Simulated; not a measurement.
# GdPd₃B: which moments are parallel?

GdPd₃B in the cubic space group Pm3̄m. Collinear spins, LDA+U. Red arrows stand for moments up, blue ones for moments down; the arrows' direction in space is only a way to draw them. Other atoms are drawn small. Thin lines mark a cell that repeats in the calculation.

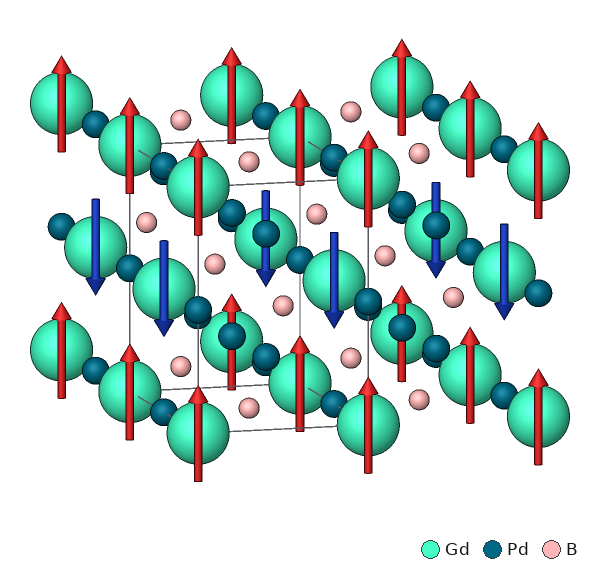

The Gd atoms carry 7.04 μB each, as the program attributes them to the atoms. Counted once each, as many moments point up as down, so the order is antiferromagnetic; the picture shows some atoms more than once. Seen from any one Gd atom, of the 6 Gd at 4.15 Å, 2 are parallel and 4 antiparallel; of the 12 Gd at 5.86 Å, 4 are parallel and 8 antiparallel. One run doesn't tell whether another order has a lower energy.

Measured cost: 57 s on 4 threads of Arm Neoverse V1, shared host (SCF, LDA+U, spin-polarised, GdBPd3, 10 atoms, k-mesh 10×5×10, cutoff 420 eV).
